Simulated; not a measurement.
# Charge state +1 of H_i (antibonding, by Br) in BiBrO (P4/nmm), part 2 of 2

One charge state (+1) of a hydrogen interstitial in BiBrO (P4/nmm), run in a cell of 48 host atoms with 1 H put in.

Plane-wave PAW DFT, PBEsol; relaxation and single points of a defect supercell at fixed charge in a uniform background.

So far. Step 2 (Relaxing the atoms, PBEsol): Among the atoms that came to bonding distance: Br29–H49 1.70 Å (from 2.40).

**3. Single point**

Level of this step: plane-wave PAW DFT, PBEsol; single point of a charged defect supercell on the structure relaxed with PBEsol.

The relaxed structure is kept and the sampling changed to a 2×2×2 shifted mesh. This run also reports how far each state near the gap is spread.

The sampling is now a 2×2×2 shifted mesh.

Contents of qp1.point/input.yaml:

```yaml
crystal:
  checkpoint: "../qp1.relax_smeared.run"
  host: checkpoint
total_charge: 1
basis:
  ecutwfc: 420
  xc_grid: 2
hamiltonian:
  xc: pbesol
kpoints:
  mp_grid: { grid: [2, 2, 2], shift: [0.5, 0.5, 0.5] }
scf:
  occupations: { method: fermi_dirac, width: 0.01 }
  max_iter: 100
output:
  forces: true
  eigenvalues: true
  charged_corrections:
    epsilon: [7.26, 7.26, 5.05]
    static_epsilon: [52.25, 52.25, 8.43]
    defect_position: [0.500517, 0.375, 0.428176]
  eigenstates: { localisation: true }
  populations: true
  band_densities: [{ bands: [v1, v1] }, { bands: [c1, c1] }]
  write_density: true
  write_potential: true
  volumetric_format: npy
checkpoint:
  read: "../qp1.relax_smeared.run"
  write: "../qp1.point.run"
  compress: false
  write_wavefunctions: false
  write_every: 100000
```

Started as:

```console
$ dft run input.yaml --threads 4 --pin off --max-ram 7536MiB --backend cpu --events-out ev --progress --plain --runs-dir out
```

Numbers of over 12 decimals in the logs are rounded to 6 here.

Log:

```text
[...]
crystal.checkpoint: the structure is that of <dir>, a `relax` run, at its step 9: its result, under pbesol at a charge of 1 e; 49 atoms read, 0 with a starting moment; crystal.structure_sha256 for this input is
[...]
Crystal: 49 atoms, lattice volume = 1017.332 Å³
Basis set: ecut = 420 eV, 19855 PW (Γ), exchange–correlation on 150×150×120 points (8 copies of the dense FFT grid, shifted against one another)
Bands: 273, of which v1, the nominal top of the filled ones, is band 224 counted from 1 (223 counted from 0)
Symmetry: 1 space group operations
[...]
k-points: 4 of 8 (time reversal used)
[...]
iter 1 solved again at ethr=1.64e-5 eV; its pass at ethr=3.10e-3 eV (dr2=7.33e-2 eV) is discarded
[...]
SCF iter   7: F=-248668.224829 eV  HF=-248668.224829 eV  |F-HF|=1.34e-9  |Δ(HF+E_count)|=   4.27e-7  Δρ=1.46e-6  dr2=2.59e-8  ethr=2.23e-11  ⟨swp⟩=12.0  Hψ=8984  notcnv=0
SCF 1 converged in 7 iterations: F = -248668.224829 eV  dr2 = 2.59e-8
[...]
SCF converged after 7 iterations
Free energy (F): -248668.224829 eV
[...]
Internal energy: -248668.224829 eV  (E = F + TS)
E sigma→0 (E₀):  -248668.224829 eV
Fermi energy:    8.487962 eV
[...]
--- Forces (eV/Å), atoms counted from 1 ---
  atom   1  Bi     0.00084998     0.00360530    -0.13418488
  atom   2  Bi    -0.01220057    -0.01116247    -0.12071593
  [... 3 atoms left out ...]
  atom   6  Br     0.00487088     0.00128297     0.09470682
  [... 1 atom left out ...]
  atom   8  Br    -0.01361054    -0.01317233    -0.15346361
  [... 9 atoms left out ...]
  atom  18  Br     0.00137370     0.00530402     0.09466542
  [... 8 atoms left out ...]
  atom  27  Bi     0.01171702     0.01251179     0.12093850
  [... 1 atom left out ...]
  atom  29  Br     0.01290322     0.01335806     0.15426327
  [... 1 atom left out ...]
  atom  31  Br    -0.00156710    -0.00458398    -0.09395567
  [... 11 atoms left out ...]
  atom  43  Br    -0.00468284    -0.00160216    -0.09425774
  [... 1 atom left out ...]
  atom  45  O     -0.00265999     0.00360774     0.00090925
  [... 3 atoms left out ...]
  atom  49  H      0.00046285    -0.00031875    -0.00128819
  max |Σ_I F_I| component: 1.56e-6 eV/Å
[...]
F Makov-Payne    = n/a  (the rows are of the electrons' constant alone; dft place-levels tells what screens the charge)
[...]
--- Band table (eV) ---
[...]
[... further k-points left out ...]
--- Löwdin populations: 49 sites ---
  site symbol       q [e]
     0     Bi     13.7466
     1     Bi     13.7458
  [... 3 atoms left out ...]
     5     Br      7.3456
  [... 1 atom left out ...]
     7     Br      7.1896
  [... 9 atoms left out ...]
    17     Br      7.3457
  [... 8 atoms left out ...]
    26     Bi     13.7459
  [... 1 atom left out ...]
    28     Br      7.1891
  [... 1 atom left out ...]
    30     Br      7.3455
  [... 11 atoms left out ...]
    42     Br      7.3456
  [... 1 atom left out ...]
    44      O      6.7761
  [... 3 atoms left out ...]
    48      H      0.8733
  spilling = 0.004231 (of n_electrons = 448.000000)
--- Band densities, each state counted as filled ---
  window                                       electrons  max residual (eV)  cut levels
  bands: [v1, v1]                               2.000000             3.3e-9           0
  bands: [c1, c1]                               2.000000             1.7e-4           0
```

Wall time 41 s (4 threads of Intel Xeon Platinum 8559C (Emerald Rapids), shared host); peak memory 4.9 GiB.

Reading the cycles: dr2 is the Hartree energy of the density residual (eV), the measure of convergence; HF is the Harris–Foulkes estimate of the energy, which meets the free energy F at convergence.

Under PBEsol at a 2×2×2 shifted mesh the largest force component on this structure is 0.15 eV/Å, so it isn't at rest in these settings.

From eigenstates.tsv, first k-point; energies on the run's zero. The participation number counts the atoms that a state is spread over, of 49; bands count from 0.

```csv
spin,band,energy (eV),occupation,participation,largest share on,share
both,218,6.802,2.00,27.3,Br43,0.06
both,219,6.811,2.00,26.1,Br7,0.07
both,220,6.826,2.00,22.2,Br19,0.07
both,221,6.982,2.00,28.4,Br19,0.06
both,222,6.993,2.00,29.4,Br19,0.05
both,223,7.080,2.00,34.7,Br42,0.05
both,224,9.895,0.00,41.1,Bi13,0.03
both,225,10.212,0.00,36.9,Bi26,0.05
both,226,10.411,0.00,39.8,Bi4,0.04
both,227,10.418,0.00,38.8,Bi16,0.05
both,228,10.642,0.00,34.9,Bi3,0.06
```

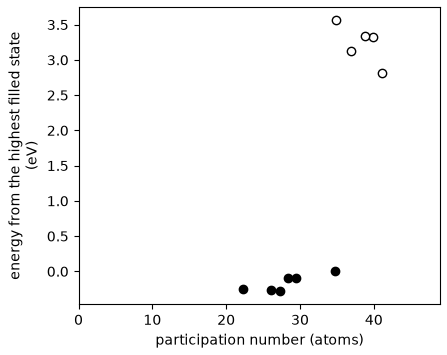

States next to the filling edge at the first k-point: energy against spread. Filled marks are occupied, open marks empty.

Under PBEsol at the first k-point of a 2×2×2 shifted mesh, the highest filled state is spread over 35 of 49 atoms, and the lowest empty one, 2.81 eV above it, is spread over 41 of 49 atoms.

Valence electrons by atom (Löwdin), nearest atoms first, with the excess over far atoms of the same element, which can also hold differences between inequivalent host sites (the log counts sites from 0):

```csv
atom,distance from the centre (Å),electrons,excess
H49,0.58,0.873,-
Br8,1.40,7.190,-0.133
Br29,2.12,7.189,-0.133
Bi27,2.78,13.746,-0.001
Br43,3.20,7.346,0.023
Br31,3.21,7.346,0.023
Br18,3.66,7.346,0.023
Br6,3.68,7.346,0.023
```

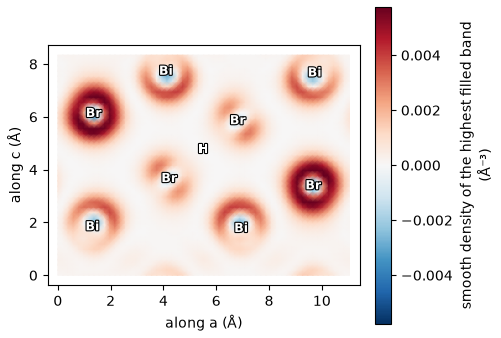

Smooth density of the highest filled band in the ac plane at fractional y = 0.375, through the centre, with atoms of Bi and Br and H within 0.45 Å of it.

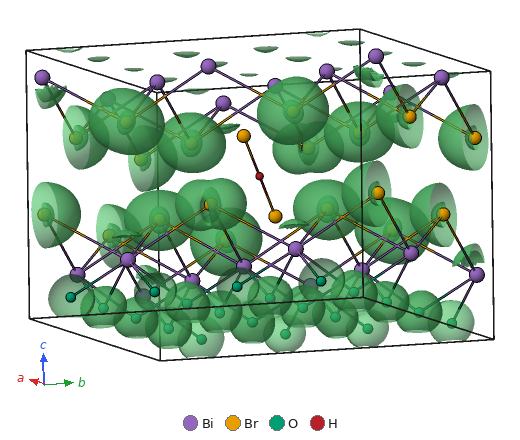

Surfaces of smooth density of the highest filled band = ±0.0057 Å⁻³, which hold about 50 % of the integral of its size. The two colours are the two signs.

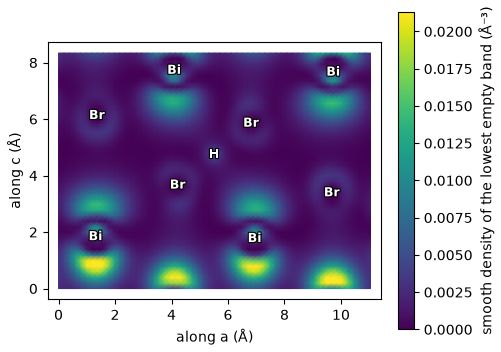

Smooth density of the lowest empty band in the ac plane at fractional y = 0.375, through the centre, with atoms of Bi and Br and H within 0.45 Å of it.

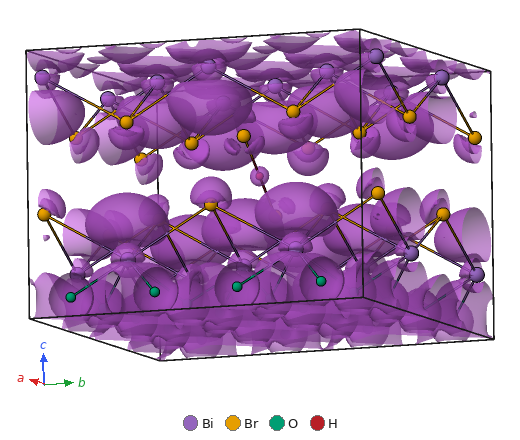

Surface of smooth density of the lowest empty band = 0.0023 Å⁻³, which holds about 70 % of the integral of its size.

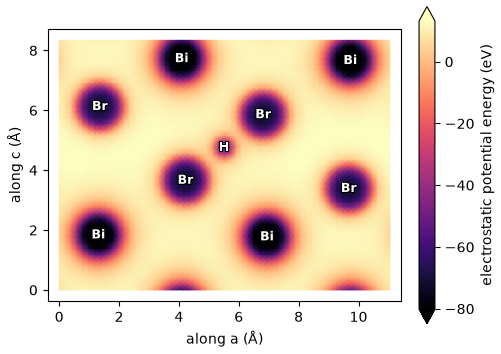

Electrostatic potential energy in the ac plane at fractional y = 0.375, through the centre, with atoms of Bi and Br and H within 0.45 Å of it. With pseudopotentials it is smooth inside the atoms' cores, unlike the true potential.

From the caveats of place-levels on the PBEsol run of this state at a 2×2×2 shifted mesh, each cut to its opening words:

- charge +1: it parts from the run at its places by a charge that spreads by about 5.3 Å along one vector (1.9 Å or more is wide), by its potential at epsilon [7.26, 7.26, [...]

**4. Outcome**

| Property | Result |
| --- | --- |
| charge | +1 |
| total moment | none, the run has no spin polarisation |
| energy gained in the first finished relaxation of this state as set up | 1.01 eV, from the start as set up |
| largest displacement from the places given at the start | 0.59 Å |
| neighbours of H49 | Br 1.70, Br 1.70, Bi 3.30, Bi 3.30, Br 3.40, Br 3.40, Br 3.40, Br 3.40 Å |
| highest filled state at the first k-point | spread over 35 of 49 atoms |
| lowest empty state at the first k-point | 2.81 eV above it, spread over 41 of 49 atoms |

**Reading.** At charge +1 the cell relaxes by 1.01 eV from its start (a figure that depends in part on that start) in its first finished relaxation; after the last one (PBEsol) atoms stand up to 0.59 Å from the places given at the start; at the first k-point the highest filled state is spread over 35 of 49 atoms and the lowest empty one lies 2.81 eV above it. place-levels (PBEsol) holds charge +1 at 0 μB. The energy fell by 1.009 eV from the randomly displaced start; against the sites as typed, H49 ends farthest off, by 0.59 Å, once the mean shift is taken out. Against a neutral run at the same places, place-levels reads the difference in charge as wide (5.33 Å where it is widest against the cell, wide from 1.91 Å); the carrier so read can be that of either run. Keep in mind: the images are only 8.3 Å apart; PBEsol makes the gap too small and tends to spread out bound carriers; spin–orbit coupling, which can matter with heavy atoms, is left out; force components of up to 0.15 eV/Å remain in a run at the final settings.

[Logs are printed without paths, hosts, clocks, repeated set-up lines and the standing remarks that a program may print on its own settings, such as how far it seeks lower states.]

[Hosts, paths, dates, database ids (printed as entryN), source tags and the programs' standing remarks are cut or masked in the printed files.]

[A defect's name tells the site on which it was built; relaxed atoms can leave that site.]

[For some hosts the program warned that the k-mesh of the response run may be too coarse for force constants and the static dielectric constant; such warnings are not shown here.]
